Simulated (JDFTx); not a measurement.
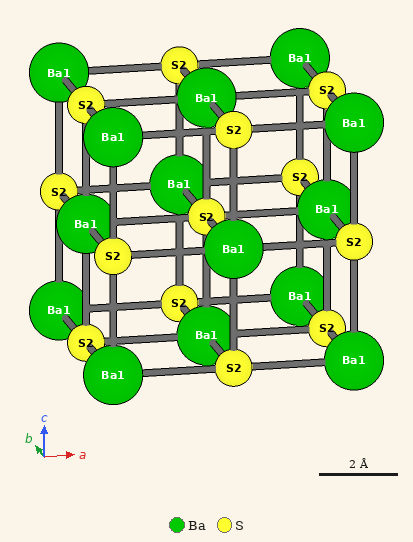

The input geometry (ball-and-stick view of the cell 4 times as large as that of the calculation, set on its symmetry axes, seen slightly off an axis; atoms are numbered from 1 in the order of the input). An atom can appear more than once, as a periodic image. Near neighbours in the periodic cell (some may lie outside the picture): Ba has 6 S at 3.19 Å; S has 6 Ba at 3.19 Å.

## Band-structure run of BaS

- system: BaS (Fm-3m, 2 atoms in the cell)
- method: Kohn-Sham DFT of a periodic cell, r2SCAN, SG15-PBE-1.2, no spin polarisation (JDFTx 1.7.0 (patched build))

The structure derives from an entry of the Crystallography Open Database.

**Input**
```
lattice \
    0.0000000000     3.1937500000     3.1937500000 \
    3.1937500000     0.0000000000     3.1937500000 \
    3.1937500000     3.1937500000     0.0000000000
latt-scale 1.889726124626 1.889726124626 1.889726124626
coords-type Lattice
ion Ba     0.0000000000     0.0000000000     0.0000000000 1
ion S      0.5000000000     0.5000000000     0.5000000000 1

ion-species pseudo/Ba.upf
ion-species pseudo/S.upf
elec-cutoff 40 320
elec-ex-corr mgga-x-r2scan mgga-c-r2scan
elec-smearing Fermi 0.0018374661
elec-n-bands 14
electronic-minimize nIterations 30 energyDiffThreshold 1e-06
davidson-band-ratio 1.3
forces-output-coords Cartesian
include path.kpoints
symmetries none
fix-electron-density run.$VAR

dump-name bands.$VAR
dump End Ecomponents EigStats BandEigs Kpoints Forces
```

**File path.kpoints**
```
kpoint +0.0000000000 +0.0000000000 +0.0000000000 0.020000000000
kpoint +0.0714285714 +0.0000000000 +0.0714285714 0.020000000000
kpoint +0.1428571429 +0.0000000000 +0.1428571429 0.020000000000
kpoint +0.2142857143 +0.0000000000 +0.2142857143 0.020000000000
kpoint +0.2857142857 +0.0000000000 +0.2857142857 0.020000000000
kpoint +0.3571428571 +0.0000000000 +0.3571428571 0.020000000000
kpoint +0.4285714286 +0.0000000000 +0.4285714286 0.020000000000
kpoint +0.5000000000 +0.0000000000 +0.5000000000 0.020000000000
kpoint +0.5000000000 +0.0833333333 +0.5833333333 0.020000000000
kpoint +0.5000000000 +0.1666666667 +0.6666666667 0.020000000000
kpoint +0.5000000000 +0.2500000000 +0.7500000000 0.020000000000
kpoint +0.4375000000 +0.3125000000 +0.7500000000 0.020000000000
kpoint +0.3750000000 +0.3750000000 +0.7500000000 0.020000000000
kpoint +0.3281250000 +0.3281250000 +0.6562500000 0.020000000000
kpoint +0.2812500000 +0.2812500000 +0.5625000000 0.020000000000
kpoint +0.2343750000 +0.2343750000 +0.4687500000 0.020000000000
kpoint +0.1875000000 +0.1875000000 +0.3750000000 0.020000000000
kpoint +0.1406250000 +0.1406250000 +0.2812500000 0.020000000000
kpoint +0.0937500000 +0.0937500000 +0.1875000000 0.020000000000
kpoint +0.0468750000 +0.0468750000 +0.0937500000 0.020000000000
kpoint +0.0000000000 +0.0000000000 +0.0000000000 0.020000000000
kpoint +0.0833333333 +0.0833333333 +0.0833333333 0.020000000000
kpoint +0.1666666667 +0.1666666667 +0.1666666667 0.020000000000
kpoint +0.2500000000 +0.2500000000 +0.2500000000 0.020000000000
kpoint +0.3333333333 +0.3333333333 +0.3333333333 0.020000000000
kpoint +0.4166666667 +0.4166666667 +0.4166666667 0.020000000000
kpoint +0.5000000000 +0.5000000000 +0.5000000000 0.020000000000
kpoint +0.5250000000 +0.4500000000 +0.5250000000 0.020000000000
kpoint +0.5500000000 +0.4000000000 +0.5500000000 0.020000000000
kpoint +0.5750000000 +0.3500000000 +0.5750000000 0.020000000000
kpoint +0.6000000000 +0.3000000000 +0.6000000000 0.020000000000
kpoint +0.6250000000 +0.2500000000 +0.6250000000 0.020000000000
kpoint +0.5625000000 +0.2500000000 +0.6875000000 0.020000000000
kpoint +0.5000000000 +0.2500000000 +0.7500000000 0.020000000000
kpoint +0.5000000000 +0.2916666667 +0.7083333333 0.020000000000
kpoint +0.5000000000 +0.3333333333 +0.6666666667 0.020000000000
kpoint +0.5000000000 +0.3750000000 +0.6250000000 0.020000000000
kpoint +0.5000000000 +0.4166666667 +0.5833333333 0.020000000000
kpoint +0.5000000000 +0.4583333333 +0.5416666667 0.020000000000
kpoint +0.5000000000 +0.5000000000 +0.5000000000 0.020000000000
kpoint +0.4791666667 +0.4791666667 +0.5416666667 0.020000000000
kpoint +0.4583333333 +0.4583333333 +0.5833333333 0.020000000000
kpoint +0.4375000000 +0.4375000000 +0.6250000000 0.020000000000
kpoint +0.4166666667 +0.4166666667 +0.6666666667 0.020000000000
kpoint +0.3958333333 +0.3958333333 +0.7083333333 0.020000000000
kpoint +0.3750000000 +0.3750000000 +0.7500000000 0.020000000000
kpoint +0.6250000000 +0.2500000000 +0.6250000000 0.020000000000
kpoint +0.5833333333 +0.1666666667 +0.5833333333 0.020000000000
kpoint +0.5416666667 +0.0833333333 +0.5416666667 0.020000000000
kpoint +0.5000000000 +0.0000000000 +0.5000000000 0.020000000000
```

Machine: 1 thread of Arm Neoverse N1, 24 GiB of memory available, shared host.

Launch command:
```bash
jdftx -c 1 -i bands.in -o bands.out
```

**The program's output**
```
*************** JDFTx 1.7.0 (patched build) ***************

Input parsed successfully to the following command list (including defaults):
[... the input with its defaults ...]

---------- Initializing the Grid ----------
R =
[            0      6.03531      6.03531  ]
[      6.03531            0      6.03531  ]
[      6.03531      6.03531            0  ]
unit cell volume = 439.673
G =
[  -0.520535   0.520535   0.520535  ]
[   0.520535  -0.520535   0.520535  ]
[   0.520535   0.520535  -0.520535  ]
Minimum fftbox size, Smin = [  72  72  72  ]
Chosen fftbox size, S = [  72  72  72  ]

---------- Initializing tighter grid for wavefunction operations ----------
R =
[            0      6.03531      6.03531  ]
[      6.03531            0      6.03531  ]
[      6.03531      6.03531            0  ]
unit cell volume = 439.673
G =
[  -0.520535   0.520535   0.520535  ]
[   0.520535  -0.520535   0.520535  ]
[   0.520535   0.520535  -0.520535  ]
Minimum fftbox size, Smin = [  52  52  52  ]
Chosen fftbox size, S = [  54  54  54  ]

---------- Exchange Correlation functional ----------
Initialized LibXC exchange functional 'Re-regularized SCAN exchange by Furness et al'
Initialized LibXC correlation functional 'Re-regularized SCAN correlation by Furness et al'

---------- Setting up pseudopotentials ----------
Width of ionic core gaussian charges (only for fluid interactions / plotting) set to 0

Reading pseudopotential file 'pseudo/Ba.upf':
  'Ba' pseudopotential, 'PBE' functional
  Generated using ONCVPSP code by D. R. Hamann
  10 valence electrons, 0 orbitals, 8 projectors, 602 radial grid points, with lMax = 3
  Core radius for overlap checks: 2.54 bohrs.

Reading pseudopotential file 'pseudo/S.upf':
  'S' pseudopotential, 'PBE' functional
  Generated using ONCVPSP code by D. R. Hamann
  6 valence electrons, 0 orbitals, 4 projectors, 602 radial grid points, with lMax = 1
  Core radius for overlap checks: 1.63 bohrs.

Initialized 2 species with 2 total atoms.

Folded 50 k-points by 1x1x1 to 50 k-points.

---------- Setting up k-points, bands, fillings ----------
No reducable k-points.
Computing the number of bands and number of electrons
Calculating initial fillings.
nElectrons:  16.000000   nBands: 14   nStates: 50

----- Setting up reduced wavefunction bases (one per k-point) -----
average nbasis = 5309.280 , ideal nbasis = 5312.676

---------- Setting up ewald sum ----------
Optimum gaussian width for ewald sums = 2.741135 bohr.
Real space sum over 1331 unit cells with max indices [  5  5  5  ]
Reciprocal space sum over 2197 terms with max indices [  6  6  6  ]

---------- Allocating electronic variables ----------
Reading n from file 'run.n' ... done
Reading tau from file 'run.tau' ... done
Initializing wave functions:  (No orbitals for LCAO)  bandwidth-limited random numbers

----------- Band structure minimization -------------
Minimization will be done independently for each quantum number.

---- Minimization of quantum number:     0  [ +0.0000000 +0.0000000 +0.0000000 ]  0.040000000 ----
BandDavidson: Iter:   0  Eband: +0.182196864045652
BandDavidson: Iter:   1  Eband: +0.067358144273134  dEband: -1.148387e-01
BandDavidson: Iter:   2  Eband: +0.051850943899647  dEband: -1.550720e-02
BandDavidson: Iter:   3  Eband: +0.050678239155584  dEband: -1.172705e-03
[... 1278 lines of inner loops ...]
BandDavidson: Iter:  14  Eband: +0.066364697407757  dEband: -1.199833e-06
BandDavidson: Iter:  15  Eband: +0.066363845899175  dEband: -8.515086e-07
BandDavidson: Converged (dEband<1.000000e-06)
	FillingsUpdate:  mu: +0.253829407  nElectrons: 16.000000

Dumping 'bands.eigStats' ...
	eMin: -0.787280 at state 0 ( [ +0.000000 +0.000000 +0.000000 ] spin 0 )
	HOMO: +0.208192 at state 20 ( [ +0.000000 +0.000000 +0.000000 ] spin 0 )
	mu  : +0.253829
	LUMO: +0.296831 at state 7 ( [ +0.500000 +0.000000 +0.500000 ] spin 0 )
	eMax: +0.584562 at state 10 ( [ +0.500000 +0.250000 -0.250000 ] spin 0 )
	HOMO-LUMO gap: +0.088639
	Optical gap  : +0.093091 at state 49 ( [ +0.500000 +0.000000 +0.500000 ] spin 0 )
Done!
```

**Results in brief**

```tsv
quantity	value
outcome	converged
space group (tolerance 0.01 Å)	Fm-3m (225)
electrons treated	16
gap on the band path	2.41 eV
wall time	11 min
peak memory	0.15 GiB
```

**Remarks**

The settings depart from the standard set-up of this series, which can bear on the numbers. Points of doubt noted for this run: coarse mesh; metagga forces on grid.
